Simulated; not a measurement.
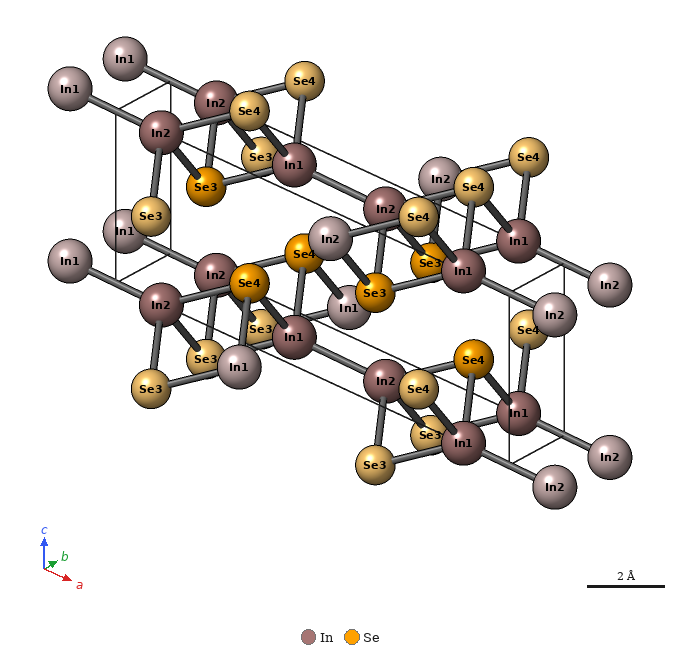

The starting structure (ball-and-stick view of the cell 2 times as large as that of the calculation, set on its symmetry axes, seen slightly off an axis; neighbours outside the cell are drawn fainter; atoms are numbered from 1 in the order of the input). An atom can appear more than once, as a periodic image. Near neighbours in the periodic cell (some may lie outside the picture): In has 1 In at 2.74 Å and 3 Se at 2.58 to 2.78 Å; Se has 3 In at 2.58 to 2.78 Å.

Geometry relaxation of InSe (part 1 of 2)

The run: geometry relaxation of InSe (C2/m, 4 atoms in the cell). Method and program: DFT PBEsol, scalar-relativistic, plane waves, PAW, no spin polarisation.

The structure derives from an entry of the Crystallography Open Database. Figures and captions count atoms from 1; the log counts them from 0 in places.

Input:
```yaml
crystal:
  lattice:
    - [5.8679026766, -2.055, 0.0]
    - [5.8679026766, 2.055, 0.0]
    - [-1.5994156962, 0.0, 4.3236564064]
  atoms:
    - { symbol: In, position: [0.884, 0.884, 0.005] }
    - { symbol: In, position: [0.116, 0.116, 0.995] }
    - { symbol: Se, position: [0.66, 0.66, 0.642] }
    - { symbol: Se, position: [0.34, 0.34, 0.358] }
basis:
  ecutwfc: 420
kpoints:
  mp_grid: { grid: [6, 6, 6] }
hamiltonian:
  xc: pbesol
scf:
  occupations: { method: gaussian, width: 0.1 }
output:
  forces: true
  stress: true
  eigenvalues: true
relax:
  adjacent_minimum: "off"
  f_tol: 0.05
  max_steps: 80
  cell: { stress_tol: 0.5 }
```

Run on 1 thread of Intel Xeon @ 2.50GHz (Skylake/Cascade Lake), 189 GiB of memory available, shared host.

Launch command:
```bash
dft run input.yaml --threads 1 --pin off --max-ram 2560MiB --backend cpu --events-out ev --progress --plain --runs-dir out
```

The program's output:
```
Engine: dft, x86_64-unknown-linux-gnu
Pseudopotentials: kind: paw
Pseudopotential: In, paw, valence charge 13, recommended cutoff 420 eV (normal), In.paw
Pseudopotential: Se, paw, valence charge 16, recommended cutoff 420 eV (normal), Se.paw
Functional definition: PBEsol
  exchange = pbesol_x
  correlation = pbesol_c
Crystal: 4 atoms, lattice volume = 104.274 Å³
Basis set: ecut = 420 eV, 2043 PW (Γ), exchange–correlation on 90×90×64 points (8 copies of the dense FFT grid, shifted against one another)
Bands: 35, of which v1, the nominal top of the filled ones, is band 29 counted from 1 (28 counted from 0)
Symmetry: 4 space group operations
Space group: C2/m (ITA 12), of the structure as read, at distance tolerance 4.7e-5 Å
k-points: 68 of 216
Non-local potential: In, projectors of the file, l = 0: 2, l = 1: 2, l = 2: 2, l = 3: 2
Non-local potential: Se, projectors of the file, l = 0: 2, l = 1: 2, l = 2: 3, l = 3: 1
PAW form: soft (Blöchl's): semilocal exchange-correlation on the pseudo side does not see the compensation charge
PAW frozen core: In, regenerated for the run's functional, and the local potential with it (the file was generated under x = pbe(κ = 0.804, μ = 0.2195149727645171), c = pbe(β = 0.06672455060314922))
PAW frozen core: Se, regenerated for the run's functional, and the local potential with it (the file was generated under x = pbe(κ = 0.804, μ = 0.2195149727645171), c = pbe(β = 0.06672455060314922))
PAW one-centre angular grid: In, 590 points (default); XC on 64 Gauss nodes
PAW one-centre angular grid: Se, 590 points (default); XC on 64 Gauss nodes
Initial density: superposition of atomic densities (neutral atoms: chi_scale 0, normalization atom), corrected by the library's trained network
Initial wavefunctions: pseudopotential atomic-orbital guess
Functional: x = pbesol(κ = 0.804, μ = 0.12345679012345678), c = pbesol(β = 0.046)
SCF iter   1: F=—  HF=-21901.021623 eV  |F-HF|=—  |Δ(HF+E_count)|=         —  Δρ=3.61e-3  dr2=1.85e-2  ethr=1.77e-3  ⟨swp⟩=6.8  Hψ=10148  notcnv=0
preconditioner: auto → Resta (q_TF=auto, 2.474 Å⁻¹)  ε∞=3.6  [insulator: Δε(μ)=1.030 eV  Ē_g=13.896 eV  σ=0.100 eV  W_gap=1.00  n_scr=32 (ndim 8)  ℏωp=22.4 eV  f_vac=0.015  D(μ)=0.00/eV (n_scr^D=0)  ε∞_Penn≈3.6]
SCF iter   2: F=—  HF=-21901.014778 eV  |F-HF|=—  |Δ(HF+E_count)|=   6.85e-3  Δρ=1.48e-3  dr2=2.61e-3  ethr=3.19e-5  ⟨swp⟩=2.8  Hψ=4822  notcnv=0
SCF iter   3: F=—  HF=-21901.014259 eV  |F-HF|=—  |Δ(HF+E_count)|=   5.19e-4  Δρ=4.19e-4  dr2=2.16e-4  ethr=4.49e-6  ⟨swp⟩=2.0  Hψ=3552  notcnv=0
SCF iter   4: F=—  HF=-21901.014285 eV  |F-HF|=—  |Δ(HF+E_count)|=   2.62e-5  Δρ=1.62e-4  dr2=2.96e-5  ethr=3.72e-7  ⟨swp⟩=2.0  Hψ=2714  notcnv=0
SCF iter   5: F=—  HF=-21901.014294 eV  |F-HF|=—  |Δ(HF+E_count)|=   8.97e-6  Δρ=2.95e-5  dr2=1.24e-6  ethr=5.11e-8  ⟨swp⟩=2.6  Hψ=3628  notcnv=0
SCF iter   6: F=-21901.014295 eV  HF=-21901.014295 eV  |F-HF|=3.26e-8  |Δ(HF+E_count)|=   8.10e-7  Δρ=7.86e-6  dr2=8.42e-8  ethr=1.72e-10  ⟨swp⟩=7.2  Hψ=11687  notcnv=0
SCF 1 converged in 6 iterations: F = -21901.014295 eV  dr2 = 8.42e-8
  greatest PAW one-centre occupation: 1.000 electrons in one spin orbital (limit 2), on the Se atom at site 3 (counted from 0), in its partial waves of l = 2
relax step   1: F+E_penalty+E_count = -21901.01429469 eV  Δ(F+E_penalty+E_count) = +0.000e0 eV  max|allowed force component| = 6.967e-1 eV/Å  Δτ_max = 0.0000 Å  P = -0.154 GPa  Ω = 104.274 Å³  (6 SCF iters, dr2 threshold 1.00e-7 eV, accepted)
Crystal: 4 atoms, lattice volume = 102.224 Å³
Basis set: ecut = 420 eV, 2007 PW (Γ), exchange–correlation on 90×90×64 points (8 copies of the dense FFT grid, shifted against one another)
Initial density: handed on by an earlier stage of this run
Initial wavefunctions: those handed on with the density
iter 1 solved again at ethr=2.44e-4 eV; its pass at ethr=3.10e-3 eV (dr2=1.42e-1 eV) is discarded
SCF iter   1: F=—  HF=-21901.053230 eV  |F-HF|=—  |Δ(HF+E_count)|=         —  Δρ=1.29e-2  dr2=1.42e-1  ethr=2.44e-4  ⟨swp⟩=1.0  Hψ=12540  notcnv=0
preconditioner: auto → Resta (q_TF=auto, 2.482 Å⁻¹)  ε∞=3.6  [insulator: Δε(μ)=0.244 eV  Ē_g=14.028 eV  σ=0.100 eV  W_gap=0.92  n_scr=32 (ndim 8)  ℏωp=22.6 eV  f_vac=0.007  D(μ)=0.05/eV (n_scr^D=0)  ε∞_Penn≈3.6]
SCF iter   2: F=—  HF=-21901.008797 eV  |F-HF|=—  |Δ(HF+E_count)|=   4.44e-2  Δρ=5.57e-3  dr2=2.04e-2  ethr=2.44e-4  ⟨swp⟩=3.0  Hψ=4761  notcnv=0
SCF iter   3: F=—  HF=-21901.003467 eV  |F-HF|=—  |Δ(HF+E_count)|=   5.33e-3  Δρ=1.15e-3  dr2=1.06e-3  ethr=3.51e-5  ⟨swp⟩=2.0  Hψ=4756  notcnv=0
SCF iter   4: F=—  HF=-21901.003804 eV  |F-HF|=—  |Δ(HF+E_count)|=   3.37e-4  Δρ=2.63e-4  dr2=7.27e-5  ethr=1.82e-6  ⟨swp⟩=2.0  Hψ=4352  notcnv=0
SCF iter   5: F=—  HF=-21901.003789 eV  |F-HF|=—  |Δ(HF+E_count)|=   1.52e-5  Δρ=6.96e-5  dr2=6.38e-6  ethr=1.25e-7  ⟨swp⟩=2.0  Hψ=4352  notcnv=0
SCF iter   6: F=—  HF=-21901.003788 eV  |F-HF|=—  |Δ(HF+E_count)|=   1.70e-6  Δρ=2.61e-5  dr2=9.18e-7  ethr=1.10e-8  ⟨swp⟩=2.0  Hψ=4352  notcnv=0
SCF iter   7: F=-21901.003788 eV  HF=-21901.003788 eV  |F-HF|=2.96e-8  |Δ(HF+E_count)|=   4.41e-7  Δρ=8.16e-6  dr2=7.29e-8  ethr=6.90e-10  ⟨swp⟩=5.2  Hψ=10283  notcnv=0
SCF 2 converged in 7 iterations: F = -21901.003788 eV  dr2 = 7.29e-8
relax step   2: F+E_penalty+E_count = -21901.00378801 eV  Δ(F+E_penalty+E_count) = +1.051e-2 eV  max|allowed force component| = 6.738e-1 eV/Å  Δτ_max = 0.1948 Å  P = +1.384 GPa  Ω = 102.224 Å³  energy of the carried Pulay correction = +4.090e-4 eV  (7 SCF iters, dr2 threshold 4.00e-7 eV, rejected (line search))
Crystal: 4 atoms, lattice volume = 103.372 Å³
Basis set: ecut = 420 eV, 2029 PW (Γ), exchange–correlation on 90×90×64 points (8 copies of the dense FFT grid, shifted against one another)
iter 1 solved again at ethr=1.02e-4 eV; its pass at ethr=3.10e-3 eV (dr2=5.91e-2 eV) is discarded
SCF iter   1: F=—  HF=-21901.125927 eV  |F-HF|=—  |Δ(HF+E_count)|=         —  Δρ=7.60e-3  dr2=5.71e-2  ethr=1.02e-4  ⟨swp⟩=2.0  Hψ=11935  notcnv=0
preconditioner: auto → Resta (q_TF=auto, 2.478 Å⁻¹)  ε∞=3.6  [insulator: Δε(μ)=0.649 eV  Ē_g=13.914 eV  σ=0.100 eV  W_gap=1.00  n_scr=32 (ndim 8)  ℏωp=22.5 eV  f_vac=0.010  D(μ)=0.00/eV (n_scr^D=0)  ε∞_Penn≈3.6]
SCF iter   2: F=—  HF=-21901.108145 eV  |F-HF|=—  |Δ(HF+E_count)|=   1.78e-2  Δρ=3.13e-3  dr2=7.14e-3  ethr=9.85e-5  ⟨swp⟩=3.0  Hψ=4755  notcnv=0
SCF iter   3: F=—  HF=-21901.106293 eV  |F-HF|=—  |Δ(HF+E_count)|=   1.85e-3  Δρ=6.40e-4  dr2=3.35e-4  ethr=1.23e-5  ⟨swp⟩=2.0  Hψ=4705  notcnv=0
SCF iter   4: F=—  HF=-21901.106453 eV  |F-HF|=—  |Δ(HF+E_count)|=   1.59e-4  Δρ=1.36e-4  dr2=1.82e-5  ethr=5.78e-7  ⟨swp⟩=2.0  Hψ=4352  notcnv=0
SCF iter   5: F=—  HF=-21901.106444 eV  |F-HF|=—  |Δ(HF+E_count)|=   8.78e-6  Δρ=2.68e-5  dr2=1.20e-6  ethr=3.14e-8  ⟨swp⟩=2.0  Hψ=4350  notcnv=0
SCF iter   6: F=—  HF=-21901.106446 eV  |F-HF|=—  |Δ(HF+E_count)|=   2.18e-6  Δρ=1.21e-5  dr2=1.95e-7  ethr=2.07e-9  ⟨swp⟩=2.0  Hψ=4352  notcnv=0
SCF iter   7: F=—  HF=-21901.106446 eV  |F-HF|=—  |Δ(HF+E_count)|=   6.08e-8  Δρ=4.36e-6  dr2=1.83e-8  ethr=3.35e-10  ⟨swp⟩=2.0  Hψ=4352  notcnv=0
SCF iter   8: F=-21901.106446 eV  HF=-21901.106446 eV  |F-HF|=2.69e-10  |Δ(HF+E_count)|=   8.69e-9  Δρ=1.12e-6  dr2=1.42e-9  ethr=6.90e-12  ⟨swp⟩=4.6  Hψ=8662  notcnv=0
SCF 3 converged in 8 iterations: F = -21901.106446 eV  dr2 = 1.42e-9
relax step   3: F+E_penalty+E_count = -21901.10644597 eV  Δ(F+E_penalty+E_count) = -9.215e-2 eV  max|allowed force component| = 1.468e-1 eV/Å  Δτ_max = 0.0842 Å  P = -0.087 GPa  Ω = 103.372 Å³  energy of the carried Pulay correction = +1.784e-4 eV  (8 SCF iters, accepted)
Crystal: 4 atoms, lattice volume = 102.271 Å³
Basis set: ecut = 420 eV, 2011 PW (Γ), exchange–correlation on 90×90×64 points (8 copies of the dense FFT grid, shifted against one another)
iter 1 solved again at ethr=5.32e-6 eV; its pass at ethr=3.10e-3 eV (dr2=3.09e-3 eV) is discarded
SCF iter   1: F=—  HF=-21901.112564 eV  |F-HF|=—  |Δ(HF+E_count)|=         —  Δρ=1.92e-3  dr2=2.94e-3  ethr=5.32e-6  ⟨swp⟩=2.0  Hψ=11835  notcnv=0
preconditioner: auto → Resta (q_TF=auto, 2.482 Å⁻¹)  ε∞=3.6  [insulator: Δε(μ)=0.659 eV  Ē_g=13.954 eV  σ=0.100 eV  W_gap=1.00  n_scr=32 (ndim 8)  ℏωp=22.6 eV  f_vac=0.007  D(μ)=0.00/eV (n_scr^D=0)  ε∞_Penn≈3.6]
SCF iter   2: F=—  HF=-21901.111613 eV  |F-HF|=—  |Δ(HF+E_count)|=   9.51e-4  Δρ=7.59e-4  dr2=3.41e-4  ethr=5.07e-6  ⟨swp⟩=2.0  Hψ=3625  notcnv=0
SCF iter   3: F=—  HF=-21901.111531 eV  |F-HF|=—  |Δ(HF+E_count)|=   8.16e-5  Δρ=1.66e-4  dr2=1.97e-5  ethr=5.88e-7  ⟨swp⟩=2.0  Hψ=3776  notcnv=0
SCF iter   4: F=—  HF=-21901.111538 eV  |F-HF|=—  |Δ(HF+E_count)|=   6.90e-6  Δρ=4.57e-5  dr2=2.59e-6  ethr=3.39e-8  ⟨swp⟩=2.0  Hψ=4352  notcnv=0
SCF iter   5: F=-21901.111537 eV  HF=-21901.111537 eV  |F-HF|=2.34e-8  |Δ(HF+E_count)|=   1.31e-6  Δρ=1.81e-5  dr2=3.11e-7  ethr=6.90e-10  ⟨swp⟩=6.9  Hψ=11658  notcnv=0
SCF 4 converged in 5 iterations: F = -21901.111537 eV  dr2 = 3.11e-7
relax step   4: F+E_penalty+E_count = -21901.11153663 eV  Δ(F+E_penalty+E_count) = -5.091e-3 eV  max|allowed force component| = 3.939e-2 eV/Å  Δτ_max = 0.0212 Å  P = +0.081 GPa  Ω = 102.271 Å³  energy of the carried Pulay correction = +3.995e-4 eV  (5 SCF iters, dr2 threshold 4.00e-7 eV, accepted)
Initial wavefunctions: pseudopotential atomic-orbital guess (no wavefunctions were taken with the density)
iter 1 solved again at ethr=2.69e-7 eV; its pass at ethr=3.10e-3 eV (dr2=1.56e-4 eV) is discarded
SCF iter   1: F=—  HF=-21901.111144 eV  |F-HF|=—  |Δ(HF+E_count)|=         —  Δρ=7.61e-5  dr2=6.10e-7  ethr=2.69e-7  ⟨swp⟩=2.1  Hψ=14651  notcnv=0
preconditioner: auto → Resta (q_TF=auto, 2.482 Å⁻¹)  ε∞=3.6  [insulator: Δε(μ)=0.660 eV  Ē_g=13.950 eV  σ=0.100 eV  W_gap=1.00  n_scr=32 (ndim 8)  ℏωp=22.6 eV  f_vac=0.007  D(μ)=0.00/eV (n_scr^D=0)  ε∞_Penn≈3.6]
SCF iter   2: F=—  HF=-21901.111159 eV  |F-HF|=—  |Δ(HF+E_count)|=   1.51e-5  Δρ=3.90e-5  dr2=1.95e-7  ethr=1.05e-9  ⟨swp⟩=2.2  Hψ=4296  notcnv=0
SCF iter   3: F=—  HF=-21901.111164 eV  |F-HF|=—  |Δ(HF+E_count)|=   4.70e-6  Δρ=5.10e-6  dr2=1.45e-8  ethr=3.36e-10  ⟨swp⟩=2.7  Hψ=3572  notcnv=0
SCF iter   4: F=-21901.111164 eV  HF=-21901.111164 eV  |F-HF|=2.95e-9  |Δ(HF+E_count)|=   4.83e-8  Δρ=1.50e-6  dr2=1.95e-9  ethr=6.90e-12  ⟨swp⟩=5.6  Hψ=9794  notcnv=0
SCF 5 converged in 4 iterations: F = -21901.111164 eV  dr2 = 1.95e-9
relax step   5: F+E_penalty+E_count = -21901.11116424 eV  Δ(F+E_penalty+E_count) = +3.724e-4 eV  max|allowed force component| = 3.942e-2 eV/Å  Δτ_max = 0.0000 Å  P = +0.080 GPa  Ω = 102.271 Å³  stress off target by 3.73e-1 GPa  SCF on the basis re-selected at this cell (its energy is not comparable with the rows above)  (4 SCF iters)
```

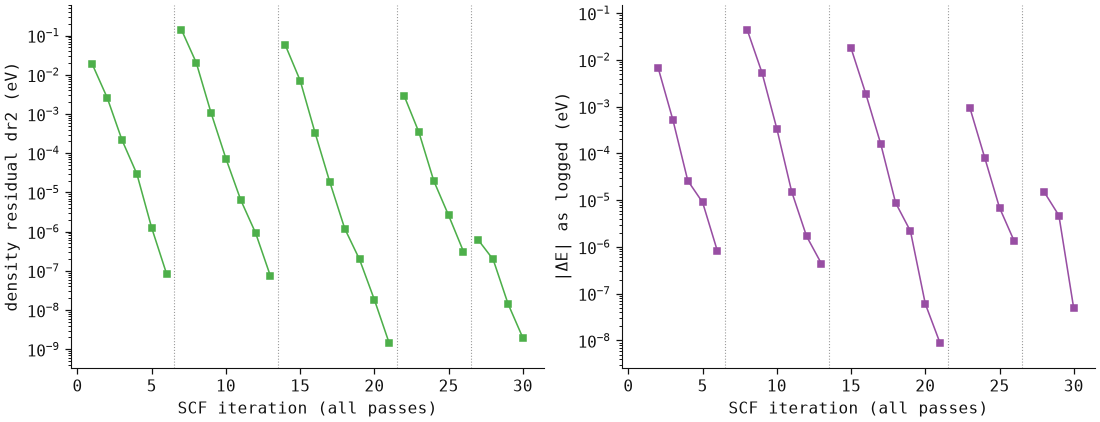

Convergence of the self-consistent field: density residual dr2 and size of the energy change against the SCF iteration. The dotted lines part the SCF passes of the relaxation: geometry steps, rejected trials and re-solves on a re-selected basis. The 5 passes take 4 to 8 iterations each, 30 in all.
